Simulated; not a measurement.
## Electronic structure of SmZn in real space

The calculation's input:

```
crystal:
  lattice:
    - [3.5730480533, 0.0, 0.0]
    - [0.0, 3.5730480533, 0.0]
    - [0.0, 0.0, 3.5730480533]
  atoms:
    - { symbol: Sm, position: [0.0, 0.0, 0.0], spin: 5.0 }
    - { symbol: Zn, position: [0.5, 0.5, 0.5] }
hamiltonian:
  xc: pbe
  pseudopotentials: { kind: paw }
magnetization:
  spin_polarized: true
kpoints:
  mp_grid: { grid: [7, 7, 7] }
scf:
  occupations: { method: fermi_dirac, width: 0.05 }
output:
  forces: true
  stress: true
  eigenvalues: true
  write_density: true
  write_potential: true
  elf: true
  volumetric_format: npy
```

Launched as:

```sh
dft run input.yaml --threads 2 --pin off --max-ram 5632MiB --backend cpu --events-out ev --progress --plain --runs-dir out
```

Below, planes, directions and counts refer to the conventional cell (a = 3.57 Å, b = 3.57 Å, c = 3.57 Å, α = 90.00°, β = 90.00°, γ = 90.00°).

Space group Pm-3m; computed pressure about 6 GPa in this cell; the SCF solution may not be the lowest one; no Hubbard U on the f states and no spin–orbit coupling; the program warned that an open shell was started evenly filled; spin-polarised.

The calculation used Kohn-Sham DFT of a periodic cell, PBE, built-in PAW.

In a PAW calculation such maps are meaningful between the atoms, not at the nuclei.

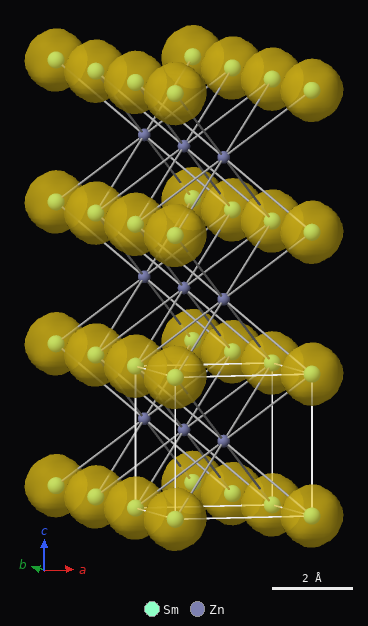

Figure 1. Isosurfaces of the spin density (up minus down) at +0.5 (yellow) and −0.5 e/Å³ (cyan), seen at an oblique angle. Sticks mark near contacts.

Which atoms carry the moments, and with what signs?

Answer. The spin density sits on Sm: +5.6 μB in one cell of 2 atoms: parallel moments, as they must be, since the calculation's own cell holds one magnetic site. The cell of the calculation (2 atoms) carries 5.9 μB of net spin moment. Only one sign reaches the isovalue.

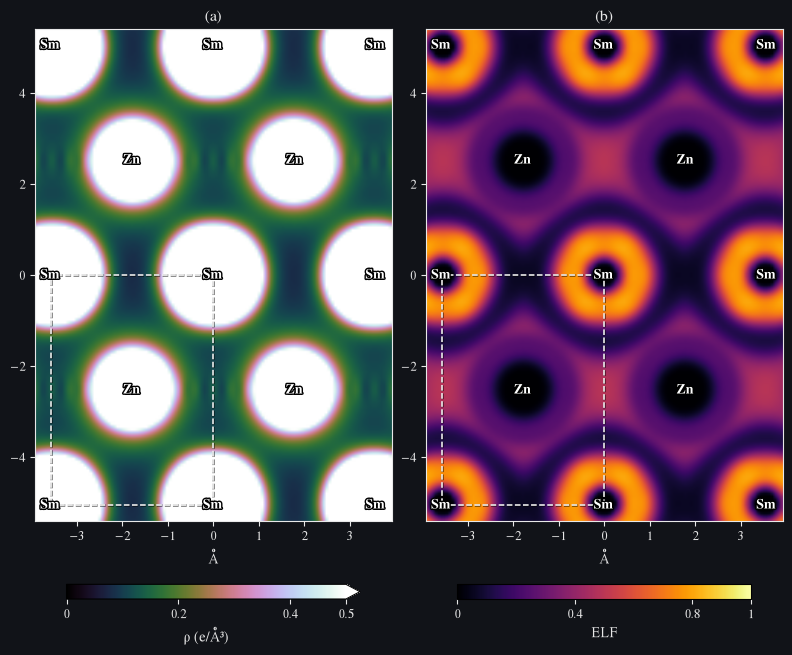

Figure 2. (a) valence electron density; (b) electron localisation function on the (110) plane of the conventional cell.

Read the bonding off the picture.

Answer.
- Atoms in the plane: Sm and Zn.
- Sm–Zn (3.09 Å): the density is about 0.16 e/Å³ at the midpoint; the ELF is about 0.15 at the midpoint; no shared electron pair shows on this line.
- Between the atoms the lowest density in this plane is 0.08 e/Å³.
- The features right at Sm lie inside the PAW spheres, where the map follows smoothed inner orbitals and isn't to be read closely.

The PBE single point behind this (2 atoms in its input) needed 5.4 s (wall time) on 2 threads of Arm Neoverse V1, with a peak memory of 0.33 GiB. The host was shared with other jobs. The program was a development build.
